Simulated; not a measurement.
## The complex V_F-V_Mg in MgF2 (P4_2/mnm) at charge +1

Wanted: the geometry of V_F-V_Mg at charge +1 in MgF2 (P4_2/mnm), and the states that it brings. We take a cell of 72 host atoms with 1 F and 1 Mg taken out.

Program: an electronic-structure code. Level of theory: plane-wave PAW DFT, PBEsol; relaxation and single points of a defect supercell at fixed charge in a uniform background. Results are calculated unless marked as measured.

## (1) Set-up

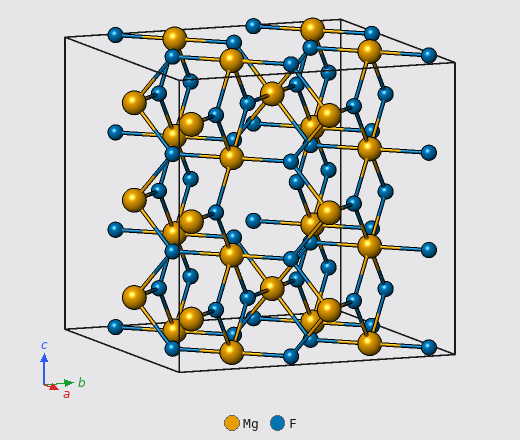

The cell as given, slightly off an axis (magnesium orange, fluorine blue). Some periodic images of atoms are drawn too.

The cell holds 70 atoms: 23 Mg and 47 F. Its edges and angles: a = 9.279 Å, b = 9.279 Å, c = 9.191 Å, α = 90.0°, β = 90.0°, γ = 90.0°. It derives from MgF2 (space group P4_2/mnm). Nearest the centre at fractional (0.326, 0.674, 0.500): F31 at 2.24 Å, F26 at 2.24 Å, F27 at 2.24 Å, F33 at 2.24 Å, Mg60 at 2.75 Å, Mg66 at 2.75 Å, F28 at 2.99 Å, F32 at 3.22 Å. The cell carries charge +1.

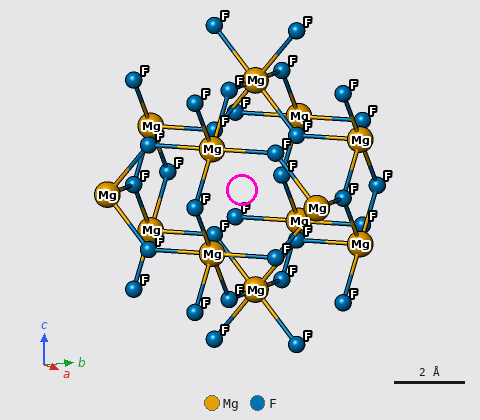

The atoms within 5 Å of the centre. A ring marks the centre wherever it is empty.

Structure file:

```xyz
70
Lattice="9.2787 0.0000 0.0000 0.0000 9.2787 0.0000 0.0000 0.0000 9.1909" Properties=species:S:1:pos:R:3 pbc="T T T"
Mg    2.3197    2.3197    1.5318
Mg    0.0000    0.0000    0.0000
F     3.2315    3.2315    0.0000
F     3.7276    0.9118    1.5318
F     1.4079    1.4079    0.0000
F     0.9118    3.7276    1.5318
Mg    2.3197    2.3197    4.5955
Mg    0.0000    0.0000    3.0636
F     3.2315    3.2315    3.0636
F     3.7276    0.9118    4.5955
F     1.4079    1.4079    3.0636
F     0.9118    3.7276    4.5955
Mg    2.3197    2.3197    7.6591
Mg    0.0000    0.0000    6.1273
F     3.2315    3.2315    6.1273
F     3.7276    0.9118    7.6591
F     1.4079    1.4079    6.1273
F     0.9118    3.7276    7.6591
Mg    2.3197    6.9591    1.5318
Mg    0.0000    4.6394    0.0000
F     3.2315    7.8709    0.0000
F     3.7276    5.5512    1.5318
F     1.4079    6.0472    0.0000
F     0.9118    8.3669    1.5318
Mg    0.0000    4.6394    3.0636
F     3.2315    7.8709    3.0636
F     1.4079    6.0472    3.0636
F     0.9118    8.3669    4.5955
Mg    2.3197    6.9591    7.6591
Mg    0.0000    4.6394    6.1273
F     3.2315    7.8709    6.1273
F     3.7276    5.5512    7.6591
F     1.4079    6.0472    6.1273
F     0.9118    8.3669    7.6591
Mg    6.9591    2.3197    1.5318
Mg    4.6394    0.0000    0.0000
F     7.8709    3.2315    0.0000
F     8.3669    0.9118    1.5318
F     6.0472    1.4079    0.0000
F     5.5512    3.7276    1.5318
Mg    6.9591    2.3197    4.5955
Mg    4.6394    0.0000    3.0636
F     7.8709    3.2315    3.0636
F     8.3669    0.9118    4.5955
F     6.0472    1.4079    3.0636
F     5.5512    3.7276    4.5955
Mg    6.9591    2.3197    7.6591
Mg    4.6394    0.0000    6.1273
F     7.8709    3.2315    6.1273
F     8.3669    0.9118    7.6591
F     6.0472    1.4079    6.1273
F     5.5512    3.7276    7.6591
Mg    6.9591    6.9591    1.5318
Mg    4.6394    4.6394    0.0000
F     7.8709    7.8709    0.0000
F     8.3669    5.5512    1.5318
F     6.0472    6.0472    0.0000
F     5.5512    8.3669    1.5318
Mg    6.9591    6.9591    4.5955
Mg    4.6394    4.6394    3.0636
F     7.8709    7.8709    3.0636
F     8.3669    5.5512    4.5955
F     6.0472    6.0472    3.0636
F     5.5512    8.3669    4.5955
Mg    6.9591    6.9591    7.6591
Mg    4.6394    4.6394    6.1273
F     7.8709    7.8709    6.1273
F     8.3669    5.5512    7.6591
F     6.0472    6.0472    6.1273
F     5.5512    8.3669    7.6591
```

Known beforehand: the electronic dielectric constant, (2.03, 2.03, 2.06), and the static one, (5.73, 5.73, 4.84), from a response run on this crystal (DFPT, PBEsol) at that run's own cell.

The cell's shortest repeat is 9.2 Å.

## (2) Relaxation, PBEsol

Random displacements of about 0.05 Å break the site symmetry at the start, so that the relaxation can reach a distorted minimum if there is one. Forces are taken at one point at (¼, ¼, ¼). The cell holds 1 electron fewer than the neutral one, with a uniform background that keeps it neutral on the whole.

qp1.relax/input.yaml reads:

```yaml
crystal:
  lattice:
    - [4.63936861, 0.0, 0.0]
    - [0.0, 4.63936861, 0.0]
    - [0.0, 0.0, 3.06364118]
  atoms:
    - { symbol: Mg, position: [0.5, 0.5, 0.5] }
    - { symbol: Mg, position: [0.0, 0.0, 0.0] }
    - { symbol: F, position: [0.69653738, 0.69653738, 0.0] }
    - { symbol: F, position: [0.80346262, 0.19653738, 0.5] }
    - { symbol: F, position: [0.30346262, 0.30346262, 0.0] }
    - { symbol: F, position: [0.19653738, 0.80346262, 0.5] }
  supercell: [2, 2, 3]
  defects: [{ vacancy: 27 }, { vacancy: 24 }]
total_charge: 1
basis:
  ecutwfc: 420
  xc_grid: 2
hamiltonian:
  xc: pbesol
  pseudopotentials: { kind: paw, paw: { folder: soft_1 }, xc_functional: pbe }
kpoints:
  mp_grid: { grid: [1, 1, 1], shift: [0.25, 0.25, 0.25] }
scf:
  occupations: { method: fixed }
  max_iter: 100
output:
  forces: true
  charged_corrections:
    epsilon: [2.03, 2.03, 2.06]
    static_epsilon: [5.73, 5.73, 4.84]
    defect_position: [0.325866, 0.674134, 0.5]
relax:
  f_tol: 0.02
  max_steps: 80
  random_displacement: { amplitude: 0.05, seed: 3141 }
checkpoint:
  write: "../qp1.relax.run"
  compress: false
  write_wavefunctions: true
  write_every: 100000
```

Started as:

```sh
dft run input.yaml --threads 8 --pin off --max-ram 15073MiB --backend cpu --events-out ev --progress --plain --runs-dir out
```

Numbers of over 12 decimals in the logs are rounded to 6 here.

The program printed:

```text
[... repeated set-up lines and file paths are left out, and long positions are rounded to six places ...]
Engine: dft, aarch64-unknown-linux-gnu
Pseudopotentials: kind: paw
Pseudopotential: Mg, paw, valence charge 10, recommended cutoff 420 eV (normal), soft_1/Mg.paw
Pseudopotential: F, paw, valence charge 7, recommended cutoff 420 eV (normal), soft_1/F.paw
Functional definition: PBEsol
  exchange = pbesol_x
  correlation = pbesol_c
Crystal: 70 atoms, lattice volume = 791.292 Å³
Basis set: ecut = 420 eV, 15483 PW (Γ), exchange–correlation on 128×128×128 points (8 copies of the dense FFT grid, shifted against one another)
Bands: 349, of which v1, the nominal top of the filled ones, is band 279 counted from 1 (278 counted from 0)
Symmetry: 1 space group operations
k-points: 1
Non-local potential: Mg, projectors of the file, l = 0: 3, l = 1: 2, l = 2: 1
Non-local potential: F, projectors of the file, l = 0: 2, l = 1: 2, l = 2: 1
PAW form: soft (Blöchl's): semilocal exchange-correlation on the pseudo side does not see the compensation charge
PAW frozen core: Mg, regenerated for the run's functional, and the local potential with it (the file was generated under x = pbe(κ = 0.804, μ = 0.219515), c = pbe(β = 0.066725))
PAW frozen core: F, regenerated for the run's functional, and the local potential with it (the file was generated under x = pbe(κ = 0.804, μ = 0.219515), c = pbe(β = 0.066725))
PAW one-centre angular grid: Mg, 110 points (default); XC on 64 Gauss nodes
PAW one-centre angular grid: F, 110 points (default); XC on 64 Gauss nodes
Initial density: superposition of atomic densities (chi_scale 0.1, normalization cell, long waves kept (reshape's long-wave potential 0.51 eV rms))
Initial wavefunctions: pseudopotential atomic-orbital guess
Functional: x = pbesol(κ = 0.804, μ = 0.123457), c = pbesol(β = 0.046)
SCF iter   1: F=—  HF=-81737.073715 eV  |F-HF|=—  |Δ(HF+E_count)|=         —  Δρ=1.23e-1  dr2=8.93e1  ethr=3.10e-3  ⟨swp⟩=4.0  Hψ=1034  notcnv=0  defer=68
preconditioner: auto → Resta (q_TF=auto, 2.574 Å⁻¹)  ε∞=3.0  [insulator: Δε(μ)=0.289 eV  Ē_g=18.024 eV  n_scr=250 (ndim 8)  ℏωp=25.5 eV  f_vac=0.020  ε∞_Penn≈3.0]
SCF iter   2: F=—  HF=-81716.250017 eV  |F-HF|=—  |Δ(HF+E_count)|=    2.08e1  Δρ=8.39e-2  dr2=5.06e1  ethr=3.10e-3  ⟨swp⟩=3.0  Hψ=776  notcnv=0  defer=67
SCF iter   3: F=—  HF=-81716.835720 eV  |F-HF|=—  |Δ(HF+E_count)|=   5.86e-1  Δρ=7.69e-2  dr2=3.96e1  ethr=3.10e-3  ⟨swp⟩=3.0  Hψ=707  notcnv=0  defer=67
SCF iter   4: F=—  HF=-81713.398986 eV  |F-HF|=—  |Δ(HF+E_count)|=    3.44e0  Δρ=7.45e-2  dr2=3.96e1  ethr=3.10e-3  ⟨swp⟩=2.0  Hψ=561  notcnv=0  defer=68
SCF iter   5: F=—  HF=-81711.104893 eV  |F-HF|=—  |Δ(HF+E_count)|=    2.29e0  Δρ=6.37e-2  dr2=3.01e1  ethr=3.10e-3  ⟨swp⟩=2.0  Hψ=567  notcnv=0  defer=64
SCF iter   6: F=—  HF=-81711.039364 eV  |F-HF|=—  |Δ(HF+E_count)|=   6.55e-2  Δρ=6.57e-2  dr2=3.03e1  ethr=3.10e-3  ⟨swp⟩=2.0  Hψ=561  notcnv=0  defer=68
SCF iter   7: F=—  HF=-81710.495626 eV  |F-HF|=—  |Δ(HF+E_count)|=   5.44e-1  Δρ=6.30e-2  dr2=3.22e1  ethr=3.10e-3  ⟨swp⟩=2.0  Hψ=475  notcnv=0  defer=68
SCF iter   8: F=—  HF=-81709.720676 eV  |F-HF|=—  |Δ(HF+E_count)|=   7.75e-1  Δρ=6.25e-2  dr2=2.67e1  ethr=3.10e-3  ⟨swp⟩=2.0  Hψ=374  notcnv=0  defer=68
SCF iter   9: F=—  HF=-81709.116853 eV  |F-HF|=—  |Δ(HF+E_count)|=   6.04e-1  Δρ=2.85e-2  dr2=9.03e0  ethr=3.10e-3  ⟨swp⟩=2.0  Hψ=476  notcnv=0  defer=68
SCF iter  10: F=—  HF=-81708.422580 eV  |F-HF|=—  |Δ(HF+E_count)|=   6.94e-1  Δρ=2.64e-2  dr2=4.30e0  ethr=1.62e-3  ⟨swp⟩=2.0  Hψ=373  notcnv=0  defer=68
SCF iter  11: F=—  HF=-81708.359238 eV  |F-HF|=—  |Δ(HF+E_count)|=   6.33e-2  Δρ=1.96e-2  dr2=4.53e0  ethr=7.70e-4  ⟨swp⟩=2.0  Hψ=303  notcnv=0  defer=68
SCF iter  12: F=—  HF=-81708.224469 eV  |F-HF|=—  |Δ(HF+E_count)|=   1.35e-1  Δρ=3.63e-2  dr2=9.81e0  ethr=7.70e-4  ⟨swp⟩=2.0  Hψ=374  notcnv=0  defer=68
SCF iter  13: F=—  HF=-81708.070701 eV  |F-HF|=—  |Δ(HF+E_count)|=   1.54e-1  Δρ=3.00e-2  dr2=6.43e0  ethr=7.70e-4  ⟨swp⟩=2.0  Hψ=289  notcnv=0  defer=66
SCF iter  14: F=—  HF=-81708.278684 eV  |F-HF|=—  |Δ(HF+E_count)|=   2.08e-1  Δρ=4.40e-2  dr2=1.45e1  ethr=7.70e-4  ⟨swp⟩=2.0  Hψ=290  notcnv=0  defer=68  recentre
SCF iter  15: F=—  HF=-81708.021805 eV  |F-HF|=—  |Δ(HF+E_count)|=   2.57e-1  Δρ=1.99e-2  dr2=2.64e0  ethr=7.70e-4  ⟨swp⟩=2.0  Hψ=373  notcnv=0  defer=63
SCF iter  16: F=—  HF=-81707.957151 eV  |F-HF|=—  |Δ(HF+E_count)|=   6.47e-2  Δρ=1.11e-2  dr2=1.11e0  ethr=4.73e-4  ⟨swp⟩=1.0  Hψ=288  notcnv=0  defer=61
SCF iter  17: F=—  HF=-81707.961412 eV  |F-HF|=—  |Δ(HF+E_count)|=   4.26e-3  Δρ=3.03e-2  dr2=6.36e0  ethr=1.99e-4  ⟨swp⟩=2.0  Hψ=290  notcnv=0  defer=63  recentre
SCF iter  18: F=—  HF=-81707.943645 eV  |F-HF|=—  |Δ(HF+E_count)|=   1.78e-2  Δρ=2.15e-2  dr2=2.97e0  ethr=1.99e-4  ⟨swp⟩=2.0  Hψ=289  notcnv=0  defer=66
SCF iter  19: F=—  HF=-81707.930914 eV  |F-HF|=—  |Δ(HF+E_count)|=   1.27e-2  Δρ=1.75e-2  dr2=1.93e0  ethr=1.99e-4  ⟨swp⟩=2.0  Hψ=374  notcnv=0  defer=63
SCF iter  20: F=—  HF=-81707.994692 eV  |F-HF|=—  |Δ(HF+E_count)|=   6.38e-2  Δρ=3.32e-2  dr2=6.80e0  ethr=1.99e-4  ⟨swp⟩=2.0  Hψ=289  notcnv=0  defer=61  recentre
SCF iter  21: F=—  HF=-81707.907348 eV  |F-HF|=—  |Δ(HF+E_count)|=   8.73e-2  Δρ=1.86e-2  dr2=2.37e0  ethr=1.99e-4  ⟨swp⟩=2.0  Hψ=289  notcnv=0  defer=61
SCF iter  22: F=—  HF=-81707.923280 eV  |F-HF|=—  |Δ(HF+E_count)|=   1.59e-2  Δρ=2.40e-2  dr2=3.70e0  ethr=1.99e-4  ⟨swp⟩=2.0  Hψ=290  notcnv=0  defer=61
SCF iter  23: F=—  HF=-81707.904120 eV  |F-HF|=—  |Δ(HF+E_count)|=   1.92e-2  Δρ=1.11e-2  dr2=6.80e-1  ethr=1.99e-4  ⟨swp⟩=1.0  Hψ=288  notcnv=0  defer=61
SCF iter  24: F=—  HF=-81707.897495 eV  |F-HF|=—  |Δ(HF+E_count)|=   6.62e-3  Δρ=1.32e-2  dr2=9.67e-1  ethr=1.22e-4  ⟨swp⟩=1.0  Hψ=288  notcnv=0  defer=61
SCF iter  25: F=—  HF=-81707.906006 eV  |F-HF|=—  |Δ(HF+E_count)|=   8.51e-3  Δρ=1.86e-2  dr2=2.06e0  ethr=1.22e-4  ⟨swp⟩=1.0  Hψ=288  notcnv=0  defer=61
SCF iter  26: F=—  HF=-81707.893081 eV  |F-HF|=—  |Δ(HF+E_count)|=   1.29e-2  Δρ=8.36e-3  dr2=3.24e-1  ethr=1.22e-4  ⟨swp⟩=1.0  Hψ=288  notcnv=0  defer=61
SCF iter  27: F=—  HF=-81707.886211 eV  |F-HF|=—  |Δ(HF+E_count)|=   6.87e-3  Δρ=3.80e-3  dr2=8.26e-2  ethr=5.81e-5  ⟨swp⟩=1.0  Hψ=288  notcnv=0  defer=61
SCF iter  28: F=—  HF=-81707.883540 eV  |F-HF|=—  |Δ(HF+E_count)|=   2.67e-3  Δρ=3.81e-3  dr2=6.66e-2  ethr=1.48e-5  ⟨swp⟩=2.0  Hψ=289  notcnv=0  defer=61
SCF iter  29: F=—  HF=-81707.884729 eV  |F-HF|=—  |Δ(HF+E_count)|=   1.19e-3  Δρ=5.40e-3  dr2=1.48e-1  ethr=1.19e-5  ⟨swp⟩=2.0  Hψ=289  notcnv=0  defer=61
[...]
relax step   4: F+E_penalty+E_count = -81709.39835792 eV  Δ(F+E_penalty+E_count) = -1.368e-2 eV  max|allowed force component| = 2.622e-2 eV/Å  Δτ_max = 0.0445 Å  (26 SCF iters, dr2 threshold 2.73e-6 eV, accepted)
SCF iter   1: F=—  HF=-81709.401702 eV  |F-HF|=—  |Δ(HF+E_count)|=         —  Δρ=8.65e-3  dr2=4.42e-1  ethr=3.68e-4  ⟨swp⟩=4.0  Hψ=476  notcnv=0  defer=68
SCF iter   2: F=—  HF=-81710.115625 eV  |F-HF|=—  |Δ(HF+E_count)|=   7.14e-1  Δρ=4.52e-2  dr2=1.55e1  ethr=7.93e-5  ⟨swp⟩=3.0  Hψ=543  notcnv=0  defer=68  recentre
SCF iter   3: F=—  HF=-81709.421299 eV  |F-HF|=—  |Δ(HF+E_count)|=   6.94e-1  Δρ=9.23e-3  dr2=6.16e-1  ethr=7.93e-5  ⟨swp⟩=3.0  Hψ=432  notcnv=0  defer=68
[...]
SCF iter   9: F=—  HF=-81709.398125 eV  |F-HF|=—  |Δ(HF+E_count)|=   9.48e-5  Δρ=3.24e-3  dr2=6.24e-2  ethr=2.88e-6  ⟨swp⟩=1.0  Hψ=284  notcnv=0  defer=65  recentre
[...]
SCF iter  11: F=—  HF=-81709.397553 eV  |F-HF|=—  |Δ(HF+E_count)|=   8.82e-5  Δρ=3.37e-3  dr2=6.42e-2  ethr=2.88e-6  ⟨swp⟩=1.0  Hψ=284  notcnv=0  defer=65  recentre
[...]
SCF iter  16: F=—  HF=-81709.397213 eV  |F-HF|=—  |Δ(HF+E_count)|=   2.45e-5  Δρ=3.63e-4  dr2=8.10e-4  ethr=2.88e-8  ⟨swp⟩=1.0  Hψ=284  notcnv=0  defer=65
SCF iter  17: F=—  HF=-81709.397199 eV  |F-HF|=—  |Δ(HF+E_count)|=   1.38e-5  Δρ=4.21e-4  dr2=8.55e-4  ethr=2.88e-8  ⟨swp⟩=1.0  Hψ=284  notcnv=0  defer=65
SCF iter  18: F=—  HF=-81709.397211 eV  |F-HF|=—  |Δ(HF+E_count)|=   1.23e-5  Δρ=2.71e-4  dr2=3.84e-4  ethr=2.88e-8  ⟨swp⟩=1.0  Hψ=284  notcnv=0  defer=65
SCF iter  19: F=—  HF=-81709.397224 eV  |F-HF|=—  |Δ(HF+E_count)|=   1.26e-5  Δρ=5.64e-4  dr2=1.74e-3  ethr=2.88e-8  ⟨swp⟩=1.0  Hψ=284  notcnv=0  defer=65  recentre
SCF iter  20: F=—  HF=-81709.397200 eV  |F-HF|=—  |Δ(HF+E_count)|=   2.42e-5  Δρ=1.34e-4  dr2=9.11e-5  ethr=2.88e-8  ⟨swp⟩=1.0  Hψ=284  notcnv=0  defer=65
SCF iter  21: F=—  HF=-81709.398835 eV  |F-HF|=—  |Δ(HF+E_count)|=   1.64e-3  Δρ=8.78e-5  dr2=3.86e-5  ethr=1.63e-8  ⟨swp⟩=1.0  Hψ=284  notcnv=0  defer=65
SCF iter  22: F=—  HF=-81709.398835 eV  |F-HF|=—  |Δ(HF+E_count)|=   3.81e-7  Δρ=4.67e-5  dr2=1.23e-5  ethr=6.93e-9  ⟨swp⟩=1.0  Hψ=284  notcnv=0  defer=65
SCF iter  23: F=—  HF=-81709.398835 eV  |F-HF|=—  |Δ(HF+E_count)|=   2.67e-8  Δρ=3.20e-5  dr2=5.85e-6  ethr=2.21e-9  ⟨swp⟩=1.0  Hψ=284  notcnv=0  defer=65
SCF iter  24: F=—  HF=-81709.398835 eV  |F-HF|=—  |Δ(HF+E_count)|=   7.25e-8  Δρ=3.06e-5  dr2=6.75e-6  ethr=1.05e-9  ⟨swp⟩=1.0  Hψ=284  notcnv=0  defer=65
SCF iter  25: F=—  HF=-81709.398835 eV  |F-HF|=—  |Δ(HF+E_count)|=   6.38e-8  Δρ=2.61e-5  dr2=3.98e-6  ethr=1.05e-9  ⟨swp⟩=1.0  Hψ=284  notcnv=0  defer=65
SCF iter  26: F=—  HF=-81709.398835 eV  |F-HF|=—  |Δ(HF+E_count)|=   6.59e-9  Δρ=1.52e-5  dr2=1.04e-6  ethr=7.14e-10  ⟨swp⟩=1.0  Hψ=284  notcnv=0  defer=65
SCF iter  27: F=—  HF=-81709.398835 eV  |F-HF|=—  |Δ(HF+E_count)|=   1.00e-8  Δρ=9.41e-6  dr2=3.68e-7  ethr=1.86e-10  ⟨swp⟩=1.0  Hψ=284  notcnv=0  defer=65
SCF iter  28: F=—  HF=-81709.398835 eV  |F-HF|=—  |Δ(HF+E_count)|=   2.27e-8  Δρ=1.26e-5  dr2=8.49e-7  ethr=6.60e-11  ⟨swp⟩=1.0  Hψ=284  notcnv=0  defer=65  recentre
SCF iter  29: F=—  HF=-81709.398835 eV  |F-HF|=—  |Δ(HF+E_count)|=   1.21e-8  Δρ=1.65e-5  dr2=1.44e-6  ethr=6.60e-11  ⟨swp⟩=1.0  Hψ=284  notcnv=0  defer=65
SCF iter  30: F=-81709.398835 eV  HF=-81709.398835 eV  |F-HF|=2.91e-11  |Δ(HF+E_count)|=   6.21e-9  Δρ=2.45e-6  dr2=2.38e-8  ethr=1.79e-11  ⟨swp⟩=2.0  Hψ=824  notcnv=0
SCF 5 converged in 30 iterations: F = -81709.398835 eV  dr2 = 2.38e-8
relax step   5: F+E_penalty+E_count = -81709.39883519 eV  Δ(F+E_penalty+E_count) = -4.773e-4 eV  max|allowed force component| = 1.656e-2 eV/Å  Δτ_max = 0.0229 Å  (30 SCF iters, accepted)
NSCF: frozen V_eff on 1 k-points
the band table was solved once a step of the walk had ended and its energy, with any forces and stress, was formed, with the checks that follow a solve (1487 applications of the Hamiltonian). They found nothing against the state; [...]
SCF converged after 30 iterations
Free energy (F): -81709.398835 eV
Harris-Foulkes:  -81709.398835 eV  (|F-HF|=2.91e-11)
Internal energy: -81709.398835 eV  (E = F + TS)
E sigma→0 (E₀):  -81709.398835 eV
Fermi energy:    1.728910 eV
--- Per-component energies (eV) ---
  E_band       = -9728.054778
  E_kinetic    = 10953.414116
  E_local      = -66638.504427  (includes V_loc(G=0)·N_el)
  E_nonlocal   = 8604.150324
  E_hartree    = 23576.666162
  E_xc         = -4190.230836
  E_vxc        = -5411.602129  (∫ρ·V_xc dr)
  E_paw        = -15980.646598  (= ΣΔE_a)
  E_vpaw       = -4388.876110  (= ΣTr[D̂ρ^β])
  E_aug_tail   = 0.028799  (compensation charges beyond the density's cutoff)
  E_ewald      = -38037.625014
  E_core_change = 3.348639  (= ΣΔE_core)
  E_smearing   = -0.000000  (= −TS)
  E_closure    = -0.000000  (closes the sum)
  E_deformation_potential = 12.411499  (in the stress; not in F)
  Σ components = -81709.398835   (vs F -81709.398835, Δ=0.00e0)
--- Forces (eV/Å), atoms counted from 1 ---
  atom   1  Mg    -0.00774458     0.00451954     0.00152615
  atom   2  Mg     0.00696020    -0.00488001     0.00341979
  [... 16 atoms left out ...]
  atom  19  Mg     0.00323752    -0.00516538     0.00099158
  [... 2 atoms left out ...]
  atom  22  F     -0.00795293    -0.00459095     0.00238384
  [... 3 atoms left out ...]
  atom  26  F      0.01451533    -0.00192790    -0.00454191
  atom  27  F     -0.00302288     0.00588931     0.00189084
  atom  28  F      0.00205530     0.00603644    -0.00592320
  [... 2 atoms left out ...]
  atom  31  F     -0.01454315     0.00765135    -0.00582896
  atom  32  F      0.00754237     0.00651137     0.00383010
  atom  33  F     -0.00142232    -0.01656319     0.00600701
  [... 26 atoms left out ...]
  atom  60  Mg     0.00457872     0.00196078     0.01116957
  [... 5 atoms left out ...]
  atom  66  Mg    -0.00806780    -0.00624456    -0.01138424
  [... 4 atoms left out ...]
  max |Σ_I F_I| component: 3.03e-5 eV/Å
--- Charged-cell corrections in eV (Makov–Payne, q = +1.000 e, ε = [5.730, 5.730, 4.840]) ---
  F (periodic)     = -81709.398835  (uncorrected; the corrections below are reported, never added to it)
  E_corr1          = +0.406973  (monopole, q²α_M/2ε̄L, of the cell on which ε is isotropic)
  F Makov-Payne    = -81708.991862  (F + E_corr1; no measured alignment; for a localised charge, not one spread in a band: unchecked)
  no potential alignment in this run, which stands beside a crystal: run the host's input off dft write-host-input, and read the two finished runs by dft place-levels (neither reads a slab, a wire or a sheet, whose cell leaves a vacuum)
--- Band table (eV) ---
  k-point 0: bands = ["-69.1723", "-69.1712", "-68.7756", "-68.6695", [... 341 left out ...] "17.3736", "17.4318", "17.4771", "17.4990"]
--- Relaxed structure (5 steps of the walk, 5 accepted, 0 SCFs on fresh bases) ---
  F+E_penalty+E_count = -81709.39883519 eV   max|allowed force component| = 1.656e-2 eV/Å
  atoms:
    - { symbol: Mg, position: [0.249261, 0.250906, 0.166967] }
    - { symbol: Mg, position: [0.000955, -0.001530, 0.000229] }
    [... 16 atoms left out ...]
    - { symbol: Mg, position: [0.250596, 0.748967, 0.170715] }
    [... 2 atoms left out ...]
    - { symbol: F, position: [0.403984, 0.595010, 0.168237] }
    [... 3 atoms left out ...]
    - { symbol: F, position: [0.360841, 0.849372, 0.317836] }
    - { symbol: F, position: [0.146628, 0.642451, 0.318062] }
    - { symbol: F, position: [0.097283, 0.901770, 0.500264] }
    [... 2 atoms left out ...]
    - { symbol: F, position: [0.357666, 0.852437, 0.682987] }
    - { symbol: F, position: [0.404496, 0.595363, 0.832483] }
    - { symbol: F, position: [0.150285, 0.638709, 0.682903] }
    [... 26 atoms left out ...]
    - { symbol: Mg, position: [0.509952, 0.489533, 0.319093] }
    [... 5 atoms left out ...]
    - { symbol: Mg, position: [0.510127, 0.489458, 0.681685] }
    [... 4 atoms left out ...]
```

Wall time 88 s (8 threads of Arm Neoverse V2, shared host); peak memory 1.8 GiB; 11 min of CPU time.

[end of part 1 of 2]

[Logs are printed without paths, hosts, clocks, repeated set-up lines and the standing remarks that a program may print on its own settings, such as how far it seeks lower states.]

[Hosts, paths, dates, database ids (printed as entryN), source tags and the programs' standing remarks are cut or masked in the printed files.]

[A defect's name tells the site on which it was built; relaxed atoms can leave that site.]

[For some hosts the program warned that the k-mesh of the response run may be too coarse for force constants and the static dielectric constant; such warnings are not shown here.]
